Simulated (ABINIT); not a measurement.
Diamond (Fd-3m, 2 atoms a cell), treated twice.

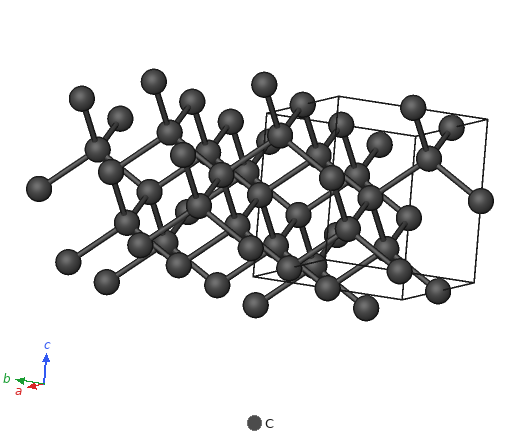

The structure (carbon dark grey). 2×2×1 conventional cells are drawn. Some periodic images of atoms are drawn too.

It takes space group Fd-3m (No. 227, cubic). Conventional cell: a = 3.567 Å, b = 3.567 Å, c = 3.567 Å, α = 90.00°, β = 90.00°, γ = 90.00°. Nearest to C lie 4 C at 1.54 Å.

```cif
data_structure
_symmetry_space_group_name_H-M 'P 1'
_symmetry_Int_Tables_number 1
_cell_length_a 2.5221
_cell_length_b 2.5221
_cell_length_c 2.5221
_cell_angle_alpha 60.000
_cell_angle_beta 60.000
_cell_angle_gamma 60.000
_cell_volume 11.34
loop_
_atom_site_label
_atom_site_type_symbol
_atom_site_fract_x
_atom_site_fract_y
_atom_site_fract_z
_atom_site_occupancy
C1 C 0.00000 0.00000 0.00000 1
C2 C 0.25000 0.25000 0.25000 1
```

The cell and positions come from the Crystallography Open Database and are kept as given unless a step says otherwise.

The first (ABINIT, G0W0 on LDA, norm-conserving files, 6×6×6 mesh, 33 bands, screening to 130.6 eV, Godby-Needs plasmon pole) moved the gap on the mesh from 4.16 eV to 5.52 eV.

Q: What gap does the second give (ABINIT, evGW0 on LDA, norm-conserving files, 6×6×6 mesh, 33 bands, screening to 130.6 eV, Godby-Needs plasmon pole, carried to self-consistency)?

5.68 eV, that is +0.16 eV from the first. Updating the levels in G widens the gap a little.

The 6×6×6 mesh is coarse for this cell, which bears on the long-range parts of exchange and screening.

Wall times in the study that this comes from, which may hold more runs than are used here (ABINIT, LDA, C, 2 atoms, cutoff 37 Ha), all on 4 MPI ranks of Intel Xeon Platinum 8488C (Sapphire Rapids), shared host:

| run | k-mesh | bands | screening cutoff | frequencies | runs | wall time |
| --- | --- | --- | --- | --- | --- | --- |
| SCF | 10×10×10 | – | – | – | 1 | 2.9 s |
| states at fixed density | 6×6×6 | 41 | – | – | 1 | 3.1 s |
| screening | 6×6×6 | 33 | 4.8 Ha | plasmon pole | 1 | 4.1 s |
| G0W0 self-energy | 6×6×6 | 33 | 4.8 Ha | plasmon pole | 1 | 2 s |
| evGW0 self-energy, one cycle | 6×6×6 | 33 | 4.8 Ha | plasmon pole | 3 | 19 s each |

Each time is that of one step. Some steps read the files of earlier runs, which need not all be listed here.

[Paths, hosts, dates, memory and timing lines, banners, echoed tables and standing remarks are left out of the program output.]

[Logs are printed without paths, hosts, clocks, repeated set-up lines and the standing remarks that a program may print on its own settings, such as how far it seeks lower states.]

[Runs of the session that timed out or met a known fault of the program may be left out.]

[Hosts, paths, dates, database ids (printed as entryN), source tags and the programs' standing remarks are cut or masked in the printed files.]

[G0W0 gaps are taken among the corrected bands and points alone; a level outside them can change the order at an edge.]

[Where the unnamed code stands beside ABINIT at settings called matched, ABINIT's density can come from a denser mesh and the files from another edition; pairs whose starting gaps differed by over 0.03 eV were left out, so agreement reads better than it is.]
